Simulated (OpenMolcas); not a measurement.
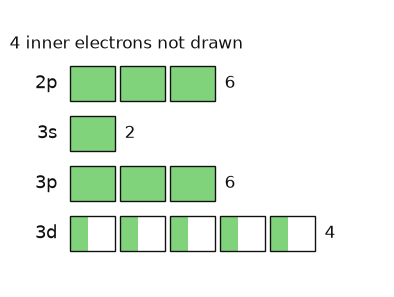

The outer shells of the leading configuration of the lowest level: a box for each of the 2l + 1 orbitals, shaded by the share of the shell that is filled, with the electron count at the right.

**Multiconfigurational calculation for Fe⁴⁺ (part 1 of 2)**

Fe⁴⁺, among 6 point charges of −0.98 e at 1.92 Å, octahedron (Oh), whose field is part of the energies. Computed at this level: state-averaged CASSCF, active space 4 electrons in the shell 3d, basis ANO-RCC-VDZP, DKH2 scalar Hamiltonian, spin-orbit coupling by RASSI with atomic mean-field integrals (OpenMolcas).

### Input file
```
&GATEWAY
Coord
1

Fe 0.0 0.0 0.0
Basis=ANO-RCC-VDZP
Group=XYZ
NoMove
AngMom=0.0 0.0 0.0
AMFI
XField
3 Angstrom 0
1.920000 0.000000 0.000000 -0.980000
0.000000 1.920000 0.000000 -0.980000
0.000000 0.000000 1.920000 -0.980000
&SEWARD
&RASSCF
FileOrb=start.orb
Symmetry=1
Spin=5
nActEl=4 0 0
Inactive=3 6
Ras2=5 0
CIRoot=5 5 1
SDav=5
CIMx=300
Iter=120 100
PrWF=0.3
OrbListing=Nothing
MaxOrb=0
>>> COPY $Project.JobIph JOB001
&RASSCF
FileOrb=start.orb
Symmetry=1
Spin=3
nActEl=4 0 0
Inactive=3 6
Ras2=5 0
CIRoot=45 45 1
SDav=45
CIMx=300
Iter=120 100
PrWF=0.3
OrbListing=Nothing
MaxOrb=0
>>> COPY $Project.JobIph JOB002
&RASSCF
FileOrb=start.orb
Symmetry=1
Spin=1
nActEl=4 0 0
Inactive=3 6
Ras2=5 0
CIRoot=50 50 1
SDav=50
CIMx=300
Iter=120 100
PrWF=0.3
OrbListing=Nothing
MaxOrb=0
>>> COPY $Project.JobIph JOB003
&RASSI
NrOfJobIphs=3 5 45 50
1 2 3 4 5
1 2 3 4 5 6 7 8 9 10 11 12 13 14 15 16 17 18 19 20 21 22 23 24 25 26 27
28 29 30 31 32 33 34 35 36 37 38 39 40 41 42 43 44 45
1 2 3 4 5 6 7 8 9 10 11 12 13 14 15 16 17 18 19 20 21 22 23 24 25 26 27
28 29 30 31 32 33 34 35 36 37 38 39 40 41 42 43 44 45 46 47 48 49 50
IphNames
JOB001
JOB002
JOB003
EJob
SpinOrbit
DIPRint=1.0
SOCoupling=1000.0
Subsets=2
Property=9
'ANGMOM' 1 'ANGMOM' 2 'ANGMOM' 3 'MLTPL  1' 1 'MLTPL  1' 2 'MLTPL  1' 3
'AMFI' 1 'AMFI' 2 'AMFI' 3
SOProperty=3
'ANGMOM' 1 'ANGMOM' 2 'ANGMOM' 3
```

The file start.orb holds starting orbitals from an earlier step. A driver script formed the levels outside the program, from RASSI's spin-orbit matrix and the active-space energies, averaged over the components of each term or state.

Command:
```bash
OMP_NUM_THREADS=1 MOLCAS_MEM=1689 MOLCAS_PROJECT=a pymolcas a.inp > a.log  # once for each step of the input, in one work folder
```

### Log (extracts)
```
--- SEWARD ---
Basis set label: FE.ANO-RCC...5S4P2D1F.

      Electronic valence basis set:
      ------------------
      Associated Effective Charge  26.000000 au
      Associated Actual Charge     26.000000 au
      Nuclear Model: Point charge

      Shell  nPrim  nBasis  Cartesian Spherical Contaminant
         s      21       5        X
         p      15       4        X
         d      10       2                 X
         f       6       1                 X
                  Relativistic Douglas-Kroll-Hess integrals:
                    - DKH order of Hamiltonian: 2
                    - DKH order of Properties : 0
                  Atomic mean-field integrals
--- RASSCF ---
Wave function specifications:
      -----------------------------

      Number of closed shell electrons          18
      Number of electrons in active shells       4
      Max number of holes in RAS1 space          0
      Max nr of electrons in RAS3 space          0
      Number of inactive orbitals                9
      Number of active orbitals                  5
      Number of secondary orbitals              20
      Spin quantum number                      2.0
      State symmetry                             1
Orbital specifications:
      -----------------------

      Symmetry species                           1   2
                                                ag  au
      Frozen orbitals                            0   0
      Inactive orbitals                          3   6
      Active orbitals                            5   0
      RAS1 orbitals                              0   0
      RAS2 orbitals                              5   0
      RAS3 orbitals                              0   0
      Secondary orbitals                         7  13
      Deleted orbitals                           0   0
      Number of basis functions                 15  19
      Number of CSFs                             5
      Number of root(s) required                 5
      Iter CI   SX   CI       RASSCF       Energy    max ROT     max BLB   max BLB  Level Ln srch  Step   QN
          iter iter root      energy       change     param      element    value   shift minimum  type update
 Nr of preliminary CI iterations:   1
      Total energies have been shifted. Add                -1000.00 au
        1   1    5    0  -273.39151194    0.00E+00  -2.33E-01*   4  10 2 -6.49E-01*  0.00   0.00    SX    NO
        2   1    4    0  -273.96314624   -5.72E-01* -2.40E-02    5  11 2  2.37E-01*  0.00   0.00    SX    NO
        3   1    4    0  -273.97900946   -1.59E-02* -2.07E-02    6  12 2 -3.59E-02*  0.00   0.00    SX    NO
        4   1    4    0  -273.98067027   -1.66E-03* -8.72E-03    6  12 2  2.24E-02*  0.00   0.00    SX    NO
        5   1    4    0  -273.98100052   -3.30E-04* -2.80E-03    6  12 2 -9.81E-03*  0.00   0.68    QN   YES
        6   1    3    0  -273.98109355   -9.30E-05* -5.78E-05    4  10 2 -9.76E-05   0.00   1.02    QN   YES
        7   1    2    0  -273.98109358   -2.82E-08* -6.95E-07    6  12 2  5.18E-06   0.00   1.00    QN   YES
        8   1    2    0  -273.98109358   -1.96E-11   4.61E-08    6  12 2  4.14E-07   0.00   1.06    QN   YES
      Convergence after  8 iterations
        9   1    2    0  -273.98109358    2.27E-13   4.61E-08    3   9 1 -8.11E-09   0.00   1.06    QN   YES
      Natural orbitals and occupation numbers for root  1
      sym 1:   1.000000   1.000000   1.000000   1.000000   0.000000
      Natural orbitals and occupation numbers for root  2
      sym 1:   1.000000   1.000000   0.000000   1.000000   1.000000
      Natural orbitals and occupation numbers for root  3
      sym 1:   1.000000   0.000000   1.000000   1.000000   1.000000
::    RASSCF root number  1 Total energy:  -1273.98458313
::    RASSCF root number  2 Total energy:  -1273.98458313
::    RASSCF root number  3 Total energy:  -1273.97876722
::    RASSCF root number  4 Total energy:  -1273.97876722
::    RASSCF root number  5 Total energy:  -1273.97876722
--- RASSCF ---
Wave function specifications:
      -----------------------------

      Number of closed shell electrons          18
      Number of electrons in active shells       4
      Max number of holes in RAS1 space          0
      Max nr of electrons in RAS3 space          0
      Number of inactive orbitals                9
      Number of active orbitals                  5
      Number of secondary orbitals              20
      Spin quantum number                      1.0
      State symmetry                             1
Orbital specifications:
      -----------------------

      Symmetry species                           1   2
                                                ag  au
      Frozen orbitals                            0   0
      Inactive orbitals                          3   6
      Active orbitals                            5   0
      RAS1 orbitals                              0   0
      RAS2 orbitals                              5   0
      RAS3 orbitals                              0   0
      Secondary orbitals                         7  13
      Deleted orbitals                           0   0
      Number of basis functions                 15  19
      Number of CSFs                            45
      Number of root(s) required                45
      Iter CI   SX   CI       RASSCF       Energy    max ROT     max BLB   max BLB  Level Ln srch  Step   QN
          iter iter root      energy       change     param      element    value   shift minimum  type update
 Nr of preliminary CI iterations:   1
      Total energies have been shifted. Add                -1000.00 au
        1   1    3    0  -273.79432240    0.00E+00   1.41E-02    4  11 1 -1.72E-02*  0.00   0.00    SX    NO
        2   1    4    0  -273.79513602   -8.14E-04* -4.39E-03    6  10 2 -1.38E-02*  0.00   0.00    SX    NO
        3   1    4    0  -273.79523624   -1.00E-04* -2.16E-03    6  10 2  5.18E-03*  0.00   0.00    SX    NO
        4   1    4    0  -273.79525633   -2.01E-05*  9.72E-04    6  10 2 -2.45E-03*  0.00   0.00    SX    NO
        5   1    3    0  -273.79526050   -4.18E-06* -3.04E-04    6  10 2  1.11E-03*  0.00   0.69    QN   YES
        6   1    2    0  -273.79526159   -1.09E-06*  2.95E-07    6  10 2  1.00E-06   0.00   1.00    QN   YES
        7   1    1    0  -273.79526159    0.00E+00   3.84E-12    6   7 2  2.70E-08   0.00   0.33    QN   YES
      Convergence after  7 iterations
        8   1    1    0  -273.79526159    9.09E-13   3.84E-12    6   7 2  2.70E-08   0.00   0.33    QN   YES
      Natural orbitals and occupation numbers for root  1
      sym 1:   0.412014   1.312490   0.303612   0.985914   0.985970
      Natural orbitals and occupation numbers for root  2
      sym 1:   0.986100   0.407391   0.308080   1.312363   0.986066
      Natural orbitals and occupation numbers for root  3
      sym 1:   1.312715   0.296615   0.419270   0.985689   0.985712
::    RASSCF root number  1 Total energy:  -1273.86410448
::    RASSCF root number  2 Total energy:  -1273.86410448
::    RASSCF root number  3 Total energy:  -1273.86410448
::    RASSCF root number  4 Total energy:  -1273.86224345
::    RASSCF root number  5 Total energy:  -1273.86224345
::    RASSCF root number  6 Total energy:  -1273.85868016
::    RASSCF root number  7 Total energy:  -1273.85868016
::    RASSCF root number  8 Total energy:  -1273.85868016
::    RASSCF root number  9 Total energy:  -1273.85766041
::    RASSCF root number 10 Total energy:  -1273.85766041
::    RASSCF root number 11 Total energy:  -1273.85766041
::    RASSCF root number 12 Total energy:  -1273.84695052
::    RASSCF root number 13 Total energy:  -1273.84695052
::    RASSCF root number 14 Total energy:  -1273.84695052
::    RASSCF root number 15 Total energy:  -1273.84428308
::    RASSCF root number 16 Total energy:  -1273.84193475
::    RASSCF root number 17 Total energy:  -1273.84193475
::    RASSCF root number 18 Total energy:  -1273.84193475
::    RASSCF root number 19 Total energy:  -1273.83752579
::    RASSCF root number 20 Total energy:  -1273.83752579
::    RASSCF root number 21 Total energy:  -1273.83752579
::    RASSCF root number 22 Total energy:  -1273.83185007
::    RASSCF root number 23 Total energy:  -1273.82909761
::    RASSCF root number 24 Total energy:  -1273.82909761
::    RASSCF root number 25 Total energy:  -1273.82909761
::    RASSCF root number 26 Total energy:  -1273.82858791
::    RASSCF root number 27 Total energy:  -1273.82858791
::    RASSCF root number 28 Total energy:  -1273.82414344
::    RASSCF root number 29 Total energy:  -1273.82414344
::    RASSCF root number 30 Total energy:  -1273.82414344
--- RASSCF ---
Wave function specifications:
      -----------------------------

      Number of closed shell electrons          18
      Number of electrons in active shells       4
      Max number of holes in RAS1 space          0
      Max nr of electrons in RAS3 space          0
      Number of inactive orbitals                9
      Number of active orbitals                  5
      Number of secondary orbitals              20
      Spin quantum number                      0.0
      State symmetry                             1
Orbital specifications:
      -----------------------

      Symmetry species                           1   2
                                                ag  au
      Frozen orbitals                            0   0
      Inactive orbitals                          3   6
      Active orbitals                            5   0
      RAS1 orbitals                              0   0
      RAS2 orbitals                              5   0
      RAS3 orbitals                              0   0
      Secondary orbitals                         7  13
      Deleted orbitals                           0   0
      Number of basis functions                 15  19
      Number of CSFs                            50
      Number of root(s) required                50
      Iter CI   SX   CI       RASSCF       Energy    max ROT     max BLB   max BLB  Level Ln srch  Step   QN
          iter iter root      energy       change     param      element    value   shift minimum  type update
 Nr of preliminary CI iterations:   1
      Total energies have been shifted. Add                -1000.00 au
        1   1    3    0  -273.70282229    0.00E+00   6.56E-03    6  13 1 -8.44E-03*  0.00   0.00    SX    NO
        2   1    4    0  -273.70303444   -2.12E-04*  1.98E-03    4  12 2 -7.01E-03*  0.00   0.00    SX    NO
        3   1    4    0  -273.70305963   -2.52E-05*  9.81E-04    4  12 2  2.57E-03*  0.00   0.00    SX    NO
        4   1    3    0  -273.70306458   -4.95E-06* -4.34E-04    4  12 2 -1.21E-03*  0.00   0.00    SX    NO
        5   1    3    0  -273.70306559   -1.01E-06*  1.35E-04    4  12 2  5.41E-04*  0.00   0.69    QN   YES
        6   1    2    0  -273.70306585   -2.57E-07*  1.03E-07    1  12 2 -2.50E-07   0.00   1.00    QN   YES
        7   1    1    0  -273.70306585   -1.36E-12   4.79E-12    4   9 2  2.52E-08   0.00   1.00    QN   YES
      Convergence after  7 iterations
        8   1    1    0  -273.70306585    6.82E-13   4.79E-12    4   9 2  2.52E-08   0.00   1.00    QN   YES
      Natural orbitals and occupation numbers for root  1
      sym 1:   0.977899   0.427830   0.277363   1.324481   0.992427
      Natural orbitals and occupation numbers for root  2
      sym 1:   1.218639   0.277363   0.427830   1.204111   0.872057
      Natural orbitals and occupation numbers for root  3
      sym 1:   1.352775   0.466073   0.181374   0.812245   1.187533
::    RASSCF root number  1 Total energy:  -1273.80425103
::    RASSCF root number  2 Total energy:  -1273.80425103
::    RASSCF root number  3 Total energy:  -1273.80379318
::    RASSCF root number  4 Total energy:  -1273.80379318
::    RASSCF root number  5 Total energy:  -1273.80379318
::    RASSCF root number  6 Total energy:  -1273.80176201
::    RASSCF root number  7 Total energy:  -1273.79794048
::    RASSCF root number  8 Total energy:  -1273.79794048
::    RASSCF root number  9 Total energy:  -1273.79794048
::    RASSCF root number 10 Total energy:  -1273.79787634
::    RASSCF root number 11 Total energy:  -1273.79776390
::    RASSCF root number 12 Total energy:  -1273.79776390
::    RASSCF root number 13 Total energy:  -1273.79776390
::    RASSCF root number 14 Total energy:  -1273.79304882
::    RASSCF root number 15 Total energy:  -1273.79304882
::    RASSCF root number 16 Total energy:  -1273.79304882
::    RASSCF root number 17 Total energy:  -1273.78794465
::    RASSCF root number 18 Total energy:  -1273.78794465
::    RASSCF root number 19 Total energy:  -1273.78447912
::    RASSCF root number 20 Total energy:  -1273.78447912
::    RASSCF root number 21 Total energy:  -1273.78447912
::    RASSCF root number 22 Total energy:  -1273.78179021
::    RASSCF root number 23 Total energy:  -1273.75641766
::    RASSCF root number 24 Total energy:  -1273.74639836
::    RASSCF root number 25 Total energy:  -1273.74639836
::    RASSCF root number 26 Total energy:  -1273.73926570
::    RASSCF root number 27 Total energy:  -1273.73926570
::    RASSCF root number 28 Total energy:  -1273.73926570
::    RASSCF root number 29 Total energy:  -1273.70521243
::    RASSCF root number 30 Total energy:  -1273.70521243
```

(Continued in part 2.) Outcome of the run: converged.

The OpenMolcas run behind this took 24 s of wall time on one thread of Arm Neoverse V1. The host was shared with other jobs, which can slow a run.
